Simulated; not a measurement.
**CaSnO3 (R-3): the dielectric response by several routes**

Aim: the electronic dielectric constant of CaSnO3 (R-3) by perturbation theory, a sum over states and the RPA step of G0W0.

Program: an electronic-structure code. Level of theory: linear response on LDA, plane waves, PAW. Results are calculated unless marked as measured.

## Step 1: The structure

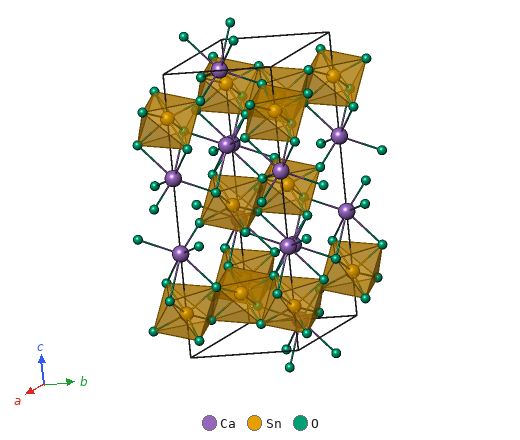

The cell as given, slightly off an axis (calcium purple, tin orange, oxygen teal). This picture shows the conventional cell, with its axes. Some periodic images of atoms are drawn too.

Coordinates:

```cif
data_structure
_symmetry_space_group_name_H-M 'P 1'
_symmetry_Int_Tables_number 1
_cell_length_a 6.0000
_cell_length_b 6.0000
_cell_length_c 6.0000
_cell_angle_alpha 54.420
_cell_angle_beta 54.420
_cell_angle_gamma 54.420
_cell_volume 132.86
loop_
_atom_site_label
_atom_site_type_symbol
_atom_site_fract_x
_atom_site_fract_y
_atom_site_fract_z
_atom_site_occupancy
Ca1 Ca 0.63300 0.63300 0.63300 1
Ca2 Ca 0.36700 0.36700 0.36700 1
Sn3 Sn 0.84470 0.84470 0.84470 1
Sn4 Sn 0.15530 0.15530 0.15530 1
O5 O 0.80000 0.04000 0.44700 1
O6 O 0.04000 0.44700 0.80000 1
O7 O 0.44700 0.80000 0.04000 1
O8 O 0.20000 0.96000 0.55300 1
O9 O 0.96000 0.55300 0.20000 1
O10 O 0.55300 0.20000 0.96000 1
```

The cell and positions come from the Crystallography Open Database and are kept as given unless a step says otherwise. The default PAW set here is soft_2. Its files were made with PBE.

## Step 2: Response to a homogeneous field

The response to a uniform field gives ε∞, a yardstick for the screening that GW builds on its mesh.

This step: dielectric response by perturbation theory, LDA, plane waves, PAW.

input.yaml

```yaml
crystal:
  lattice:
    - [2.7435189152, 1.5839713842, 5.0955018022]
    - [-2.7435189152, 1.5839713842, 5.0955018022]
    - [0.0, -3.1679427685, 5.0955018022]
  atoms:
    - { symbol: Ca, position: [0.633, 0.633, 0.633] }
    - { symbol: Ca, position: [0.367, 0.367, 0.367] }
    - { symbol: Sn, position: [0.8447, 0.8447, 0.8447] }
    - { symbol: Sn, position: [0.1553, 0.1553, 0.1553] }
    - { symbol: O, position: [0.8, 0.04, 0.447] }
    - { symbol: O, position: [0.04, 0.447, 0.8] }
    - { symbol: O, position: [0.447, 0.8, 0.04] }
    - { symbol: O, position: [0.2, 0.96, 0.553] }
    - { symbol: O, position: [0.96, 0.553, 0.2] }
    - { symbol: O, position: [0.553, 0.2, 0.96] }
kpoints:
  mp_grid: { grid: [6, 6, 6] }
hamiltonian:
  xc: lda
scf:
  occupations: { method: fixed }
dielectric: {}
```

On the command line:

```sh
$ dft run input.yaml --threads 3 --pin off --max-ram 64512MiB --backend cuda --events-out ev --progress --plain --runs-dir out --devices 1 --max-vram 24GiB  # rebuilt from the run's record
```

Numbers of over 12 decimals in the logs are rounded to 6 here.

The program printed:

```text
GPUs: using 1 of 1 available (devices: 1).
Engine: dft, x86_64-unknown-linux-gnu
Pseudopotentials: kind: paw
Pseudopotential: Ca, paw, valence charge 10, recommended cutoff 420 eV (normal), Ca.paw
Pseudopotential: Sn, paw, valence charge 14, recommended cutoff 420 eV (normal), Sn.paw
Pseudopotential: O, paw, valence charge 6, recommended cutoff 420 eV (normal), O.paw
Functional definition: SPW92
  exchange = slater_x
  correlation = pw_c
device memory: the entry about to start is reckoned to put 7.7 GiB on a device that reports 56.7 GiB free (of which the cap on the GPU budget leaves the run 24.0 GiB)
GPU FFT provider: cuFFT
GPU libraries: cuBLAS 13.8.2, cuFFT 12.4.0, cuSOLVER 12.3.4
Crystal: 10 atoms, lattice volume = 132.860 Å³
Basis set: ecut = 420 eV, 2579 PW (Γ), exchange–correlation on 90×90×90 points (8 copies of the dense FFT grid, shifted against one another)
Bands: 52, of which v1, the nominal top of the filled ones, is band 42 counted from 1 (41 counted from 0)
Symmetry: 6 space group operations
k-points: 112 of 216 (irreducible under 1 space group operation, time reversal used)
Non-local potential: Ca, projectors of the file, l = 0: 3, l = 1: 2, l = 2: 2
Non-local potential: Sn, projectors of the file, l = 0: 2, l = 1: 2, l = 2: 2, l = 3: 2
Non-local potential: O, projectors of the file, l = 0: 2, l = 1: 2, l = 2: 1
PAW form: soft (Blöchl's): semilocal exchange-correlation on the pseudo side does not see the compensation charge
PAW frozen core: Ca, regenerated for the run's functional, and the local potential with it (the file was generated under x = pbe(κ = 0.804, μ = 0.219515), c = pbe(β = 0.066725))
PAW frozen core: Sn, regenerated for the run's functional, and the local potential with it (the file was generated under x = pbe(κ = 0.804, μ = 0.219515), c = pbe(β = 0.066725))
PAW frozen core: O, regenerated for the run's functional, and the local potential with it (the file was generated under x = pbe(κ = 0.804, μ = 0.219515), c = pbe(β = 0.066725))
PAW one-centre angular grid: Ca, 110 points (default); XC on 64 Gauss nodes
PAW one-centre angular grid: Sn, 590 points (default); XC on 64 Gauss nodes
PAW one-centre angular grid: O, 110 points (default); XC on 64 Gauss nodes
Initial density: superposition of atomic densities (neutral atoms: chi_scale 0, normalization atom), corrected by the library's trained network
Initial wavefunctions: pseudopotential atomic-orbital guess
GPU buffer pool allocated for 91125 grid points (all kernels)
GPU transforms: local potential and band sums: pruned to the plane-wave sphere, on 45×45×45
Functional: x = slater, c = lda
SCF iter   1: F=—  HF=-18643.986369 eV  |F-HF|=—  |Δ(HF+E_count)|=         —  Δρ=1.64e-2  dr2=3.11e-1  ethr=1.77e-3  ⟨swp⟩=5.7  Hψ=22427  notcnv=0  defer=833
preconditioner: auto → Resta (q_TF=auto, 2.528 Å⁻¹)  ε∞=3.6  [insulator: Δε(μ)=3.087 eV  Ē_g=17.740 eV  n_scr=34 (ndim 8)  ℏωp=28.8 eV  f_vac=0.048  ε∞_Penn≈3.6]
SCF iter   2: F=—  HF=-18643.903124 eV  |F-HF|=—  |Δ(HF+E_count)|=   8.32e-2  Δρ=4.81e-3  dr2=1.23e-2  ethr=3.70e-4  ⟨swp⟩=2.1  Hψ=9074  notcnv=0  defer=862
SCF iter   3: F=—  HF=-18643.899563 eV  |F-HF|=—  |Δ(HF+E_count)|=   3.56e-3  Δρ=2.07e-3  dr2=3.27e-3  ethr=1.46e-5  ⟨swp⟩=2.8  Hψ=10658  notcnv=0  defer=887
SCF iter   4: F=—  HF=-18643.898712 eV  |F-HF|=—  |Δ(HF+E_count)|=   8.51e-4  Δρ=8.58e-4  dr2=6.75e-4  ethr=3.90e-6  ⟨swp⟩=2.0  Hψ=5702  notcnv=0  defer=894
SCF iter   5: F=—  HF=-18643.898505 eV  |F-HF|=—  |Δ(HF+E_count)|=   2.07e-4  Δρ=1.61e-4  dr2=3.48e-5  ethr=8.04e-7  ⟨swp⟩=2.5  Hψ=10295  notcnv=0  defer=891
SCF iter   6: F=—  HF=-18643.898431 eV  |F-HF|=—  |Δ(HF+E_count)|=   7.38e-5  Δρ=2.10e-5  dr2=7.08e-7  ethr=4.14e-8  ⟨swp⟩=2.7  Hψ=10979  notcnv=0  defer=755
SCF iter   7: F=—  HF=-18643.898723 eV  |F-HF|=—  |Δ(HF+E_count)|=   2.91e-4  Δρ=3.64e-6  dr2=2.35e-8  ethr=8.43e-10  ⟨swp⟩=3.0  Hψ=10845  notcnv=0  defer=657
SCF iter   8: F=—  HF=-18643.898723 eV  |F-HF|=—  |Δ(HF+E_count)|=   4.72e-9  Δρ=8.62e-7  dr2=1.02e-9  ethr=2.79e-11  ⟨swp⟩=2.4  Hψ=8507  notcnv=0  defer=657
SCF iter   9: F=-18643.898723 eV  HF=-18643.898723 eV  |F-HF|=4.00e-11  |Δ(HF+E_count)|=  2.22e-10  Δρ=2.21e-7  dr2=7.17e-11  ethr=1.00e-12  ⟨swp⟩=15.0  Hψ=29228  notcnv=0
SCF 1 converged in 9 iterations: F = -18643.898723 eV  dr2 = 7.17e-11
  greatest PAW one-centre occupation: 0.998 electrons in one spin orbital (limit 2), on the Sn atom at site 3 (counted from 0), in its partial waves of l = 2
the response reads at least the filled bands of the reference SCF and the lowest empty band at each k-point, and that SCF's band table does not vouch for those bands. The notice of the band table in this run's record says why
device memory: the entry about to start is reckoned to put 1.1 GiB on a device that reports 56.3 GiB free (of which the cap on the GPU budget leaves the run 23.8 GiB)
NSCF: frozen V_eff on 1 k-points
device memory: the entry about to start is reckoned to put 1.1 GiB on a device that reports 56.3 GiB free (of which the cap on the GPU budget leaves the run 23.8 GiB)
NSCF: frozen V_eff on 1 k-points
device memory: the entry about to start is reckoned to put 1.1 GiB on a device that reports 56.3 GiB free (of which the cap on the GPU budget leaves the run 23.8 GiB)
NSCF: frozen V_eff on 1 k-points
device memory: the entry about to start is reckoned to put 1.1 GiB on a device that reports 56.3 GiB free (of which the cap on the GPU budget leaves the run 23.8 GiB)
NSCF: frozen V_eff on 1 k-points
device memory: the entry about to start is reckoned to put 1.1 GiB on a device that reports 56.3 GiB free (of which the cap on the GPU budget leaves the run 23.8 GiB)
NSCF: frozen V_eff on 1 k-points
device memory: the entry about to start is reckoned to put 1.1 GiB on a device that reports 56.3 GiB free (of which the cap on the GPU budget leaves the run 23.8 GiB)
NSCF: frozen V_eff on 1 k-points
device memory: the entry about to start is reckoned to put 0.1 GiB (of the 0.5 GiB reckoned in all, the device holds 0.4 GiB already) on a device that reports 56.3 GiB free (of which the cap on the GPU budget leaves the run 23.8 GiB)
device memory: the entry about to start is reckoned to put 3.5 GiB (of the 3.9 GiB reckoned in all, the device holds 0.4 GiB already) on a device that reports 56.3 GiB free (of which the cap on the GPU budget leaves the run 23.8 GiB)
DFPT response loops at Γ: preconditioner auto → Resta (q_TF=auto, 2.528 Å⁻¹)  ε∞=4.3 (no band partly filled); β = 1.00, the filter's whole step (`scf.mixing.beta` (0.50) is not read by the response loops at its default; to damp them type it under 1.00, their step now; it binds the ground state too); Broyden in place of MSR1
SCF converged after 9 iterations
Free energy (F): -18643.898723 eV
Harris-Foulkes:  -18643.898723 eV  (|F-HF|=4.00e-11)
Internal energy: -18643.898723 eV  (E = F + TS)
E sigma→0 (E₀):  -18643.898723 eV
Fermi energy:    7.378992 eV
--- Per-component energies (eV) ---
  E_band       = -392.557000
  E_kinetic    = 1992.327544
  E_local      = -5371.674047  (includes V_loc(G=0)·N_el)
  E_nonlocal   = 384.641955
  E_hartree    = 2399.590869
  E_xc         = -1462.602005
  E_vxc        = -1097.519492  (∫ρ·V_xc dr)
  E_paw        = -10529.073242  (= ΣΔE_a)
  E_vpaw       = -1099.529601  (= ΣTr[D̂ρ^β])
  E_aug_tail   = 0.014891  (compensation charges beyond the density's cutoff)
  E_ewald      = -6059.122345
  E_core_change = 1.997657  (= ΣΔE_core)
  E_smearing   = -0.000000  (= −TS)
  E_closure    = 0.000000  (closes the sum)
  Σ components = -18643.898723   (vs F -18643.898723, Δ=0.00e0)
--- Band table (eV; the first three rows and the last of 112) ---
  k-point 0: bands = [... 38 lower, 6.9839, 7.0036, 7.0333, 7.0333, 10.6192, 13.8416, 14.0750, 14.0750, ... 6 higher]
  k-point 1: bands = [... 38 lower, 6.9316, 6.9994, 7.1097, 7.2013, 11.1451, 13.6897, 13.8769, 13.9554, ... 6 higher]
  k-point 2: bands = [... 38 lower, 6.9971, 7.0966, 7.1422, 7.2316, 12.1968, 13.5272, 13.7148, 13.8904, ... 6 higher]
  k-point 111: bands = [... 38 lower, 7.1450, 7.1450, 7.1511, 7.1511, 12.0187, 13.7406, 14.2603, 14.2603, ... 6 higher]
--- Dielectric response (ions clamped): 2 representative field directions + reference, on 112 of 216 k-points (Σ response iterations 21) ---
  k mesh reduced under 1 symmetry operation, with k and −k counted as one. Each operation leaves every solved perturbation unchanged. A smaller set is not considered because the run solves the response to a homogeneous field
  ε∞ (high-frequency dielectric tensor):
        3.907048    -0.000000    -0.000000
        0.000000     3.907048     0.000000
        0.000000     0.000000     3.524941
  Born effective charges Z* (e; rows j = field, columns β = displacement):
    site 0:
         2.42008    0.03490    0.00000
        -0.03490    2.42008   -0.00000
        -0.00000   -0.00000    2.58820
    site 1:
         2.42008    0.03490    0.00000
        -0.03490    2.42008   -0.00000
        -0.00000   -0.00000    2.58820
    site 2:
         4.16556   -0.01554   -0.00000
         0.01554    4.16556    0.00000
         0.00000    0.00000    3.07631
    site 3:
         4.16556   -0.01554   -0.00000
         0.01554    4.16556    0.00000
         0.00000    0.00000    3.07631
    site 4:
        -1.91471    0.03849   -0.31575
         0.05140   -2.47572   -0.10721
        -0.41389   -0.14780   -1.88817
    site 5:
        -2.37439    0.21400    0.06503
         0.22691   -2.01604    0.32705
         0.07895    0.43234   -1.88817
    site 6:
        -2.29654   -0.27185    0.25072
        -0.25894   -2.09388   -0.21985
         0.33494   -0.28454   -1.88817
    site 7:
        -1.91471    0.03849   -0.31575
         0.05140   -2.47572   -0.10721
        -0.41389   -0.14780   -1.88817
    site 8:
        -2.37439    0.21400    0.06503
         0.22691   -2.01604    0.32705
         0.07895    0.43234   -1.88817
    site 9:
        -2.29654   -0.27185    0.25072
        -0.25894   -2.09388   -0.21985
         0.33494   -0.28454   -1.88817
  Z* charge neutrality: 8.803e-5 e pre-enforcement
  k-mesh period / interband length: 32.9 Å / 1.64 Å = 20.10 at k = (0.0000, 0.0000, 0.0000), direct gap 3.586 eV — 14 or more, which is no proof of convergence
```

The job ended after 1.9 min (1 × NVIDIA H100 80GB HBM3 (shared by 3 runs) with 3 threads of AMD EPYC 7R13 (Zen 3), shared host; peak memory 3 GiB).

In the SCF lines HF is the Harris–Foulkes energy and dr2 the Hartree energy of the density residual, in eV; the loop may stop once dr2 is under the threshold and the program's other checks hold. Hψ counts applications of the Hamiltonian.

One over ε∞ averages 0.27, near the quarter of exact exchange in PBE0.

High-frequency dielectric tensor:

```
3.91 0.00 0.00
0.00 3.91 0.00
0.00 0.00 3.52
```

Born effective charge (e), principal values of the symmetric part by kind of site:

```csv
atom,atoms with these values,low,middle,high,mean
Ca1,2,2.42,2.42,2.59,2.48
Sn3,2,3.08,4.17,4.17,3.80
O5,6,-2.50,-2.25,-1.52,-2.09
```

In full for Sn3:

```
 4.17 -0.02  0.00
 0.02  4.17  0.00
 0.00  0.00  3.08
```

## Step 3: Independent-particle spectrum

The independent-particle spectrum shows where the oscillator strength lies, before excitons and local fields.

This step: independent-particle optics on LDA, plane waves, PAW.

input.yaml, as its differences from that of step 2:

```diff
@@ -22,2 +22,4 @@
   occupations: { method: fixed }
-dielectric: {}
+  n_extra_bands: 91
+output:
+  optics: { e_range: [0, 25], de: 0.1, sigma: 0.2 }
```

The program printed:

```text
[...]
GPUs: using 1 of 1 available (devices: 1).
[...]
GPU FFT provider: cuFFT
GPU libraries: cuBLAS 13.8.2, cuFFT 12.4.0, cuSOLVER 12.3.4
Crystal: 10 atoms, lattice volume = 132.860 Å³
Basis set: ecut = 420 eV, 2579 PW (Γ)
Bands: 133, of which v1, the nominal top of the filled ones, is band 42 counted from 1 (41 counted from 0)
Symmetry: 6 space group operations
[...]
k-points: 40 of 216
[...]
GPU buffer pool allocated for 91125 grid points (all kernels)
[...]
SCF iter   1: F=—  HF=-18643.988665 eV  |F-HF|=—  |Δ(HF+E_count)|=         —  Δρ=1.62e-2  dr2=3.01e-1  ethr=1.77e-3  ⟨swp⟩=5.0  Hψ=19820  notcnv=0  defer=3544
[...]
SCF iter  10: F=-18643.898722 eV  HF=-18643.898722 eV  |F-HF|=3.64e-12  |Δ(HF+E_count)|=  1.46e-11  Δρ=2.66e-8  dr2=8.34e-13  ethr=1.00e-12  ⟨swp⟩=15.4  Hψ=47190  notcnv=0
SCF 1 converged in 10 iterations: F = -18643.898722 eV  dr2 = 8.34e-13
[...]
Optics k sum: 0 of 40 k-points
Optics k sum: 2 of 40 k-points
[...]
Optics k sum: 40 of 40 k-points
[...]
SCF converged after 10 iterations
Free energy (F): -18643.898722 eV
[...]
Internal energy: -18643.898722 eV  (E = F + TS)
E sigma→0 (E₀):  -18643.898722 eV
Fermi energy:    7.378991 eV
[...]
--- Band table (eV; the first three rows and the last of 40) ---
  k-point 0: bands = [... 38 lower, 6.9839, 7.0036, 7.0332, 7.0332, 10.6192, 13.8416, 14.0750, 14.0750, ... 87 higher]
  k-point 1: bands = [... 38 lower, 6.9316, 6.9993, 7.1097, 7.2013, 11.1451, 13.6897, 13.8769, 13.9554, ... 87 higher]
  k-point 2: bands = [... 38 lower, 6.9971, 7.0966, 7.1422, 7.2316, 12.1968, 13.5272, 13.7148, 13.8904, ... 87 higher]
  k-point 39: bands = [... 38 lower, 7.1450, 7.1450, 7.1511, 7.1511, 12.0187, 13.7406, 14.2603, 14.2603, ... 87 higher]
```

It took 79 s on 1 × NVIDIA H100 80GB HBM3 (shared by 3 runs) with 3 threads; peak memory 2.9 GiB.

This step gave:

* ε∞ without local fields (xx, yy, zz): 4.085, 4.085, 3.815
* electrons in the f-sum (xx, yy, zz): 59.39, 59.39, 59.08
* bands in the explicit sum (the static value is completed to all bands): 133

The sum gives ε∞ = 4.08 and 3.82 without local fields.

(Continued in part 2 of 2.)

[Paths, hosts, dates, memory and timing lines, banners, echoed tables and standing remarks are left out of the program output.]

[Logs are printed without paths, hosts, clocks, repeated set-up lines and the standing remarks that a program may print on its own settings, such as how far it seeks lower states.]

[Runs of the session that timed out or met a known fault of the program may be left out.]

[Cells called generated may have been cut or substituted from an entry of the Crystallography Open Database or the Materials Project.]

[Hosts, paths, dates, database ids (printed as entryN), source tags and the programs' standing remarks are cut or masked in the printed files.]
